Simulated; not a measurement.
## C_i (6-fold void) in C (Fd-3m), charge 0

How does the lattice of C (Fd-3m) respond to C_i (6-fold void) at charge 0, and which states lie at the filling edge? The model is a cell of 54 host atoms with 1 C put in.

Main program and level: unnamed code; plane-wave PAW DFT, PBEsol; relaxation and single points of a defect supercell.

### Step 1. The structure

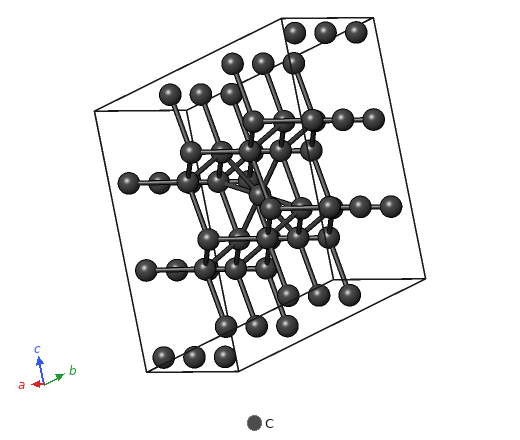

Start, viewed slightly off an axis; carbon dark grey. Bonds to atoms that aren't drawn are left out.

The cell holds 55 atoms: 55 C. Its edges and angles: a = 7.539 Å, b = 7.539 Å, c = 7.539 Å, α = 60.0°, β = 60.0°, γ = 60.0°. It derives from C (space group Fd-3m). Nearest the centre at fractional (0.708, 0.208, 0.208): C55 at 0.00 Å, C38 at 1.47 Å, C39 at 1.47 Å, C43 at 1.47 Å, C44 at 1.47 Å, C40 at 1.47 Å, C45 at 1.47 Å, C26 at 2.31 Å.

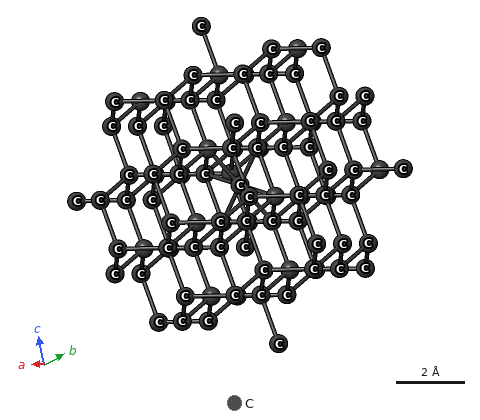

The atoms within 5 Å of the centre.

Coordinates:

```xyz
55
Lattice="0.0000 5.3306 5.3306 5.3306 0.0000 5.3306 5.3306 5.3306 0.0000" Properties=species:S:1:pos:R:3 pbc="T T T"
C     0.0000    0.0000    0.0000
C     0.8884    0.8884    0.8884
C     1.7769    1.7769    0.0000
C     2.6653    2.6653    0.8884
C     3.5538    3.5538    0.0000
C     4.4422    4.4422    0.8884
C     1.7769    0.0000    1.7769
C     2.6653    0.8884    2.6653
C     3.5538    1.7769    1.7769
C     4.4422    2.6653    2.6653
C     5.3306    3.5538    1.7769
C     6.2191    4.4422    2.6653
C     3.5538    0.0000    3.5538
C     4.4422    0.8884    4.4422
C     5.3306    1.7769    3.5538
C     6.2191    2.6653    4.4422
C     7.1075    3.5538    3.5538
C     7.9960    4.4422    4.4422
C     0.0000    1.7769    1.7769
C     0.8884    2.6653    2.6653
C     1.7769    3.5538    1.7769
C     2.6653    4.4422    2.6653
C     3.5538    5.3306    1.7769
C     4.4422    6.2191    2.6653
C     1.7769    1.7769    3.5538
C     2.6653    2.6653    4.4422
C     3.5538    3.5538    3.5538
C     4.4422    4.4422    4.4422
C     5.3306    5.3306    3.5538
C     6.2191    6.2191    4.4422
C     3.5538    1.7769    5.3306
C     4.4422    2.6653    6.2191
C     5.3306    3.5538    5.3306
C     6.2191    4.4422    6.2191
C     7.1075    5.3306    5.3306
C     7.9960    6.2191    6.2191
C     0.0000    3.5538    3.5538
C     0.8884    4.4422    4.4422
C     1.7769    5.3306    3.5538
C     2.6653    6.2191    4.4422
C     3.5538    7.1075    3.5538
C     4.4422    7.9960    4.4422
C     1.7769    3.5538    5.3306
C     2.6653    4.4422    6.2191
C     3.5538    5.3306    5.3306
C     4.4422    6.2191    6.2191
C     5.3306    7.1075    5.3306
C     6.2191    7.9960    6.2191
C     3.5538    3.5538    7.1075
C     4.4422    4.4422    7.9960
C     5.3306    5.3306    7.1075
C     6.2191    6.2191    7.9960
C     7.1075    7.1075    7.1075
C     7.9960    7.9960    7.9960
C     2.2211    4.8864    4.8864
```

Known beforehand: the electronic dielectric constant, 5.87, and the static one, 5.87, from a response run on this crystal (DFPT, PBEsol) at that run's own cell.

The cell's shortest repeat is 7.5 Å.

### Step 2. Relaxing the atoms, PBEsol

Each atom starts 0.05 Å or so off its site in a random direction: a symmetric start keeps its symmetry, and would miss off-centre moves and Jahn–Teller distortions. Forces are taken on a 2×2×2 shifted mesh.

Contents of q0.relax/input.yaml:

```yaml
crystal:
  lattice:
    - [0.0, 1.77688093, 1.77688093]
    - [1.77688093, 0.0, 1.77688093]
    - [1.77688093, 1.77688093, 0.0]
  atoms:
    - { symbol: C, position: [0.0, 0.0, 0.0] }
    - { symbol: C, position: [0.25, 0.25, 0.25] }
  supercell: [3, 3, 3]
  defects:
    - { interstitial: { symbol: C, position: [0.708333, 0.208333, 0.208333] } }
basis:
  ecutwfc: 420
  xc_grid: 2
hamiltonian:
  xc: pbesol
  pseudopotentials: { kind: paw, paw: { folder: soft_1 }, xc_functional: pbe }
kpoints:
  mp_grid: { grid: [2, 2, 2], shift: [0.5, 0.5, 0.5] }
scf:
  occupations: { method: fixed }
  max_iter: 60
output:
  forces: true
  charged_corrections: { epsilon: 5.87, static_epsilon: 5.87 }
relax:
  f_tol: 0.02
  max_steps: 80
  random_displacement: { amplitude: 0.05, seed: 5688 }
checkpoint:
  write: "../q0.relax.run"
  compress: false
  write_wavefunctions: true
  write_every: 100000
```

On the command line:

```bash
$ dft run input.yaml --threads 4 --pin off --max-ram 15073MiB --backend cpu --events-out ev --progress --plain --runs-dir out
```

Numbers of over 12 decimals in the logs are rounded to 6 here.

The log of the run:

```text
[... repeated set-up lines and file paths are left out, and long positions are rounded to six places ...]
Engine: dft, x86_64-unknown-linux-gnu
Pseudopotentials: kind: paw
Pseudopotential: C, paw, valence charge 4, recommended cutoff 420 eV (normal), soft_1/C.paw
Functional definition: PBEsol
  exchange = pbesol_x
  correlation = pbesol_c
Crystal: 55 atoms, lattice volume = 302.948 Å³
Basis set: ecut = 420 eV, 5961 PW (Γ), exchange–correlation on 108×108×108 points (8 copies of the dense FFT grid, shifted against one another)
Bands: 165, of which v1, the nominal top of the filled ones, is band 110 counted from 1 (109 counted from 0)
Symmetry: 1 space group operations
k-points: 4 of 8 (time reversal used)
Non-local potential: C, projectors of the file, l = 0: 2, l = 1: 2, l = 2: 1
PAW form: soft (Blöchl's): semilocal exchange-correlation on the pseudo side does not see the compensation charge
PAW frozen core: C, regenerated for the run's functional, and the local potential with it (the file was generated under x = pbe(κ = 0.804, μ = 0.219515), c = pbe(β = 0.066725))
PAW one-centre angular grid: C, 110 points (default); XC on 64 Gauss nodes
Initial density: superposition of atomic densities (chi_scale 0.1, normalization cell)
Initial wavefunctions: pseudopotential atomic-orbital guess
Functional: x = pbesol(κ = 0.804, μ = 0.123457), c = pbesol(β = 0.046)
SCF iter   1: F=—  HF=-13559.511005 eV  |F-HF|=—  |Δ(HF+E_count)|=         —  Δρ=1.40e-1  dr2=4.30e1  ethr=3.10e-3  ⟨swp⟩=4.2  Hψ=2276  notcnv=0  defer=210
preconditioner: auto → Resta (q_TF=auto, 2.587 Å⁻¹)  ε∞=4.4  [insulator: Δε(μ)=0.070 eV  Ē_g=17.176 eV  n_scr=88 (ndim 8)  ℏωp=31.6 eV  f_vac=0.000  ε∞_Penn≈4.4]
SCF iter   2: F=—  HF=-13548.014172 eV  |F-HF|=—  |Δ(HF+E_count)|=    1.15e1  Δρ=7.53e-2  dr2=1.24e1  ethr=3.10e-3  ⟨swp⟩=3.0  Hψ=1157  notcnv=0  defer=203
SCF iter   3: F=—  HF=-13543.296679 eV  |F-HF|=—  |Δ(HF+E_count)|=    4.72e0  Δρ=9.45e-3  dr2=3.17e-1  ethr=3.10e-3  ⟨swp⟩=2.0  Hψ=1146  notcnv=0  defer=202
SCF iter   4: F=—  HF=-13543.288392 eV  |F-HF|=—  |Δ(HF+E_count)|=   8.29e-3  Δρ=4.74e-3  dr2=7.71e-2  ethr=1.44e-4  ⟨swp⟩=3.0  Hψ=922  notcnv=0  defer=212
SCF iter   5: F=—  HF=-13543.293553 eV  |F-HF|=—  |Δ(HF+E_count)|=   5.16e-3  Δρ=2.12e-3  dr2=1.68e-2  ethr=3.51e-5  ⟨swp⟩=3.0  Hψ=715  notcnv=0  defer=212
SCF iter   6: F=—  HF=-13543.293729 eV  |F-HF|=—  |Δ(HF+E_count)|=   1.76e-4  Δρ=6.39e-4  dr2=1.22e-3  ethr=7.64e-6  ⟨swp⟩=3.8  Hψ=799  notcnv=0  defer=212
SCF iter   7: F=—  HF=-13543.293750 eV  |F-HF|=—  |Δ(HF+E_count)|=   2.15e-5  Δρ=1.66e-4  dr2=8.28e-5  ethr=5.55e-7  ⟨swp⟩=2.2  Hψ=775  notcnv=0  defer=211
SCF iter   8: F=-13543.293777 eV  HF=-13543.293775 eV  |F-HF|=1.89e-6  |Δ(HF+E_count)|=   2.52e-5  Δρ=4.23e-5  dr2=2.63e-6  ethr=4.55e-9  ⟨swp⟩=5.0  Hψ=1930  notcnv=0
SCF 1 converged in 8 iterations: F = -13543.293777 eV  dr2 = 2.63e-6
  greatest PAW one-centre occupation: 0.743 electrons in one spin orbital (limit 2), on the C atom at site 54 (counted from 0), in its partial waves of l = 0
relax step   1: F+E_penalty+E_count = -13543.29377735 eV  Δ(F+E_penalty+E_count) = +0.000e0 eV  max|allowed force component| = 4.692e0 eV/Å  Δτ_max = 0.0000 Å  (8 SCF iters, dr2 threshold 1.00e-5 eV, accepted)
[... the SCF cycles and remarks between the steps are left out from here to the last step ...]
relax step   2: F+E_penalty+E_count = -13547.13851359 eV  Δ(F+E_penalty+E_count) = -3.845e0 eV  max|allowed force component| = 2.426e0 eV/Å  Δτ_max = 0.0640 Å  (6 SCF iters, dr2 threshold 1.00e-4 eV, accepted)
relax step   3: F+E_penalty+E_count = -13549.15454240 eV  Δ(F+E_penalty+E_count) = -2.016e0 eV  max|allowed force component| = 4.571e0 eV/Å  Δτ_max = 0.2000 Å  (6 SCF iters, dr2 threshold 1.00e-4 eV, accepted)
relax step   4: F+E_penalty+E_count = -13550.24516521 eV  Δ(F+E_penalty+E_count) = -1.091e0 eV  max|allowed force component| = 3.840e0 eV/Å  Δτ_max = 0.1942 Å  (6 SCF iters, dr2 threshold 1.00e-4 eV, accepted)
relax step   5: F+E_penalty+E_count = -13551.64071415 eV  Δ(F+E_penalty+E_count) = -1.396e0 eV  max|allowed force component| = 4.084e0 eV/Å  Δτ_max = 0.1947 Å  (6 SCF iters, dr2 threshold 1.00e-4 eV, accepted)
relax step   6: F+E_penalty+E_count = -13552.95513402 eV  Δ(F+E_penalty+E_count) = -1.314e0 eV  max|allowed force component| = 3.788e0 eV/Å  Δτ_max = 0.2000 Å  (7 SCF iters, dr2 threshold 1.00e-4 eV, accepted)
relax step   7: F+E_penalty+E_count = -13553.87085451 eV  Δ(F+E_penalty+E_count) = -9.157e-1 eV  max|allowed force component| = 2.123e0 eV/Å  Δτ_max = 0.2000 Å  (8 SCF iters, dr2 threshold 1.00e-4 eV, accepted)
relax step   8: F+E_penalty+E_count = -13554.26342511 eV  Δ(F+E_penalty+E_count) = -3.926e-1 eV  max|allowed force component| = 9.115e-1 eV/Å  Δτ_max = 0.1788 Å  (7 SCF iters, dr2 threshold 1.00e-4 eV, accepted)
relax step   9: F+E_penalty+E_count = -13554.32701754 eV  Δ(F+E_penalty+E_count) = -6.359e-2 eV  max|allowed force component| = 3.653e-1 eV/Å  Δτ_max = 0.0512 Å  (6 SCF iters, dr2 threshold 1.00e-4 eV, accepted)
relax step  10: F+E_penalty+E_count = -13554.30363823 eV  Δ(F+E_penalty+E_count) = +2.338e-2 eV  max|allowed force component| = 5.852e-1 eV/Å  Δτ_max = 0.0329 Å  (6 SCF iters, dr2 threshold 2.14e-5 eV, rejected (line search))
relax step  11: F+E_penalty+E_count = -13554.33889026 eV  Δ(F+E_penalty+E_count) = -1.187e-2 eV  max|allowed force component| = 2.108e-1 eV/Å  Δτ_max = 0.0149 Å  (7 SCF iters, accepted)
relax step  12: F+E_penalty+E_count = -13554.30823883 eV  Δ(F+E_penalty+E_count) = +3.065e-2 eV  max|allowed force component| = 7.919e-1 eV/Å  Δτ_max = 0.0312 Å  (6 SCF iters, dr2 threshold 7.14e-6 eV, rejected (line search))
relax step  13: F+E_penalty+E_count = -13554.34032491 eV  Δ(F+E_penalty+E_count) = -1.435e-3 eV  max|allowed force component| = 2.213e-2 eV/Å  Δτ_max = 0.0051 Å  (7 SCF iters, accepted)
relax step  14: F+E_penalty+E_count = -13554.34037709 eV  Δ(F+E_penalty+E_count) = -5.218e-5 eV  max|allowed force component| = 2.093e-2 eV/Å  Δτ_max = 0.0009 Å  (6 SCF iters, accepted)
SCF iter   1: F=—  HF=-13554.340598 eV  |F-HF|=—  |Δ(HF+E_count)|=         —  Δρ=1.05e-4  dr2=2.52e-5  ethr=1.74e-7  ⟨swp⟩=5.0  Hψ=1306  notcnv=0  defer=195
SCF iter   2: F=—  HF=-13554.340410 eV  |F-HF|=—  |Δ(HF+E_count)|=   1.88e-4  Δρ=7.35e-5  dr2=1.56e-5  ethr=1.14e-8  ⟨swp⟩=2.5  Hψ=911  notcnv=0  defer=188
SCF iter   3: F=—  HF=-13554.340411 eV  |F-HF|=—  |Δ(HF+E_count)|=   1.16e-6  Δρ=1.14e-4  dr2=4.52e-5  ethr=7.11e-9  ⟨swp⟩=2.0  Hψ=825  notcnv=0  defer=188  recentre
SCF iter   4: F=—  HF=-13554.340408 eV  |F-HF|=—  |Δ(HF+E_count)|=   3.61e-6  Δρ=7.82e-6  dr2=1.15e-7  ethr=7.11e-9  ⟨swp⟩=2.0  Hψ=513  notcnv=0  defer=188
SCF iter   5: F=-13554.340408 eV  HF=-13554.340408 eV  |F-HF|=1.62e-9  |Δ(HF+E_count)|=   9.26e-9  Δρ=2.02e-6  dr2=6.17e-9  ethr=4.55e-11  ⟨swp⟩=4.2  Hψ=1771  notcnv=0
SCF 15 converged in 5 iterations: F = -13554.340408 eV  dr2 = 6.17e-9
relax step  15: F+E_penalty+E_count = -13554.34040765 eV  Δ(F+E_penalty+E_count) = -3.056e-5 eV  max|allowed force component| = 1.035e-2 eV/Å  Δτ_max = 0.0011 Å  (5 SCF iters, accepted)
NSCF: frozen V_eff on 4 k-points
the band table was solved once a step of the walk had ended and its energy, with any forces and stress, was formed, with the checks that follow a solve (3514 applications of the Hamiltonian). They found nothing against the state; [...]
SCF converged after 5 iterations
Free energy (F): -13554.340408 eV
Harris-Foulkes:  -13554.340408 eV  (|F-HF|=1.62e-9)
Internal energy: -13554.340408 eV  (E = F + TS)
E sigma→0 (E₀):  -13554.340408 eV
Fermi energy:    16.040526 eV
--- Per-component energies (eV) ---
  E_band       = 1027.447666
  E_kinetic    = 4998.068431
  E_local      = -3032.564213  (includes V_loc(G=0)·N_el)
  E_nonlocal   = 1275.795541
  E_hartree    = 734.703557
  E_xc         = -2621.511693
  E_vxc        = -3248.391576  (∫ρ·V_xc dr)
  E_paw        = -5288.855269  (= ΣΔE_a)
  E_vpaw       = -434.868779  (= ΣTr[D̂ρ^β])
  E_aug_tail   = 0.001092  (compensation charges beyond the density's cutoff)
  E_ewald      = -9621.138381
  E_core_change = 1.160527  (= ΣΔE_core)
  E_smearing   = -0.000000  (= −TS)
  E_closure    = 0.000000  (closes the sum)
  Σ components = -13554.340408   (vs F -13554.340408, Δ=0.00e0)
--- Forces (eV/Å), atoms counted from 1 ---
  atom   1  C      0.00108960    -0.00126517     0.00046238
  atom   2  C      0.00062546     0.00144133     0.00065786
  [... 19 atoms left out ...]
  atom  22  C     -0.00096026    -0.00034646     0.00135599
  [... 3 atoms left out ...]
  atom  26  C      0.00033581     0.00081285    -0.00019037
  [... 11 atoms left out ...]
  atom  38  C      0.00050198     0.00082183    -0.00237115
  atom  39  C     -0.00361838     0.00057231     0.00425870
  atom  40  C     -0.01035181     0.00188803     0.00393487
  [... 2 atoms left out ...]
  atom  43  C     -0.00172239    -0.00071698    -0.00065087
  atom  44  C     -0.00151832    -0.00037551     0.00296400
  atom  45  C      0.00186673     0.00180025     0.00150269
  [... 9 atoms left out ...]
  atom  55  C      0.00867248    -0.00168807    -0.00416496
  max |Σ_I F_I| component: 1.53e-4 eV/Å
--- Band table (eV) ---
  k-point 0: bands = ["-7.9674", "-6.4614", "-5.5524", "-5.4371", [... 157 left out ...] "24.6283", "24.9582", "25.0110", "25.1171"]
  k-point 1: bands = ["-7.4811", "-6.9431", "-6.4149", "-5.9133", [... 157 left out ...] "24.0284", "24.1109", "24.1548", "24.2694"]
  [... further k-points left out ...]
--- Relaxed structure (15 steps of the walk, 13 accepted, 0 SCFs on fresh bases) ---
  F+E_penalty+E_count = -13554.34040765 eV   max|allowed force component| = 1.035e-2 eV/Å
  atoms:
    - { symbol: C, position: [-0.001224, 0.002514, -0.003000] }
    - { symbol: C, position: [0.080099, 0.082069, 0.086641] }
    [... 19 atoms left out ...]
    - { symbol: C, position: [0.410248, 0.089653, 0.407225] }
    [... 3 atoms left out ...]
    - { symbol: C, position: [0.413244, 0.422575, 0.076216] }
    [... 11 atoms left out ...]
    - { symbol: C, position: [0.747686, 0.089790, 0.065984] }
    - { symbol: C, position: [0.655324, 0.013103, 0.303060] }
    - { symbol: C, position: [0.809315, 0.026539, 0.472715] }
    [... 2 atoms left out ...]
    - { symbol: C, position: [0.663524, 0.341455, -0.011592] }
    - { symbol: C, position: [0.744119, 0.427677, 0.073238] }
    - { symbol: C, position: [0.640549, 0.362861, 0.318006] }
    [... 9 atoms left out ...]
    - { symbol: C, position: [0.689500, 0.145923, 0.352551] }
```

The job ended after 51 s (4 threads of Intel Xeon Platinum 8375C at 2.90GHz (Ice Lake), shared host; peak memory 1.5 GiB).

Step by step:

```csv
step,energy less that of the first step (eV),largest force component (eV/Å)
1,0.0000,4.6923
2,-3.8447,2.4264
3,-5.8608,4.5707
4,-6.9514,3.8405
5,-8.3469,4.0839
6,-9.6614,3.7876
7,-10.5771,2.1226
8,-10.9696,0.9115
9,-11.0332,0.3653
10,-11.0099,0.5852
11,-11.0451,0.2108
12,-11.0145,0.7919
13,-11.0465,0.0221
14,-11.0466,0.0209
15,-11.0466,0.0104
```

Relaxation steps 10, 12 were tried and not accepted.

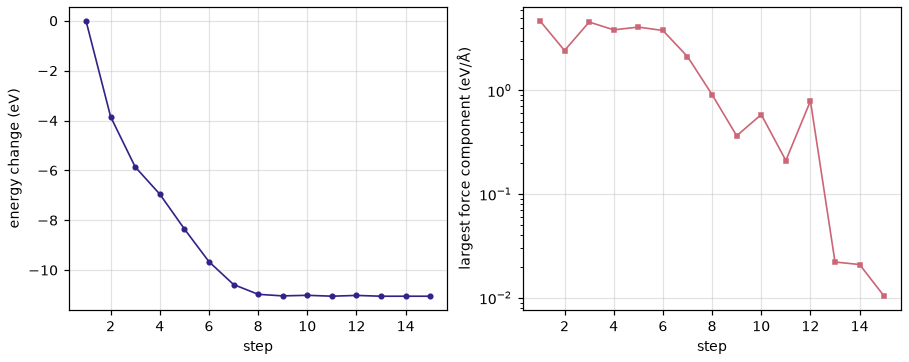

Energy and largest force along the relaxation.

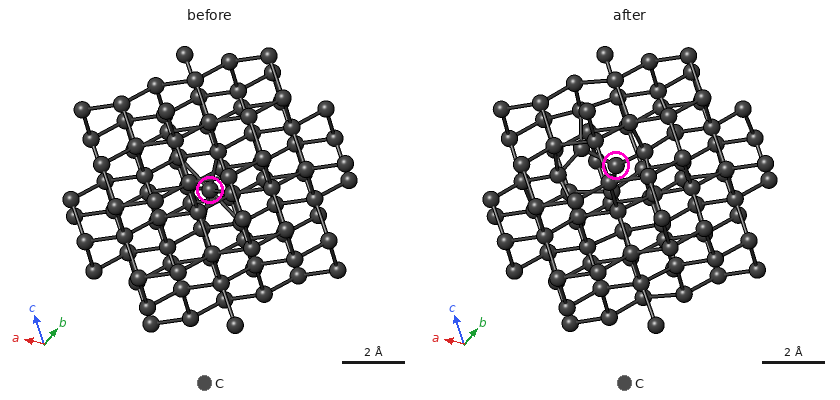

Before and after: the atoms that start within 5 Å of the centre. C55, which moves most, is ringed if it is among them.

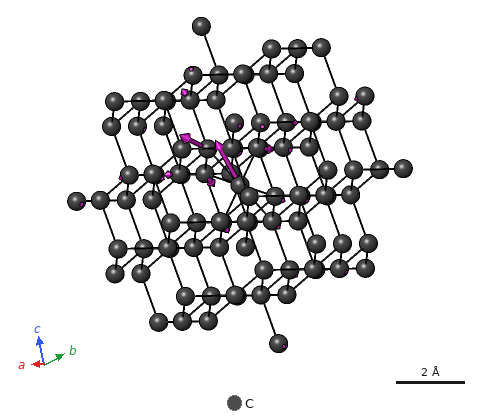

Displacements in the relaxation from the typed sites near the centre, exaggerated, the mean shift taken out; the longest in the cell stands for 0.91 Å.

The atoms that moved most (Å, from the sites as typed, ahead of the random displacement, the mean shift of all atoms taken out):

```csv
atom,dx,dy,dz,length
C55,0.434,0.668,-0.438,0.910
C40,-0.006,0.615,0.008,0.615
C39,-0.093,-0.222,0.004,0.241
C45,0.074,-0.221,0.013,0.233
C3,-0.091,0.172,0.012,0.195
C41,0.075,0.173,0.002,0.189
C38,-0.060,-0.105,0.017,0.122
C28,0.043,-0.103,-0.001,0.112
```

The largest force component ends at 0.0104 eV/Å, within the tolerance of 0.02 eV/Å. The energy fell by 11.05 eV, counted from the randomly displaced start.

Neighbours of C55 at the end:

```csv
atom,distance (Å)
C40,1.279
C39,1.391
C45,1.395
C22,2.152
C44,2.156
C3,2.172
C41,2.173
C38,2.195
C28,2.197
```

Among the bonds that opened: C40–C39 1.54 to 2.17 Å; C40–C45 1.54 to 2.17 Å.

[end of part 1 of 2]

[Logs are printed without paths, hosts, clocks, repeated set-up lines and the standing remarks that a program may print on its own settings, such as how far it seeks lower states.]

[Hosts, paths, dates, database ids (printed as entryN), source tags and the programs' standing remarks are cut or masked in the printed files.]

[A defect's name tells the site on which it was built; relaxed atoms can leave that site.]

[For some hosts the program warned that the k-mesh of the response run may be too coarse for force constants and the static dielectric constant; such warnings are not shown here.]
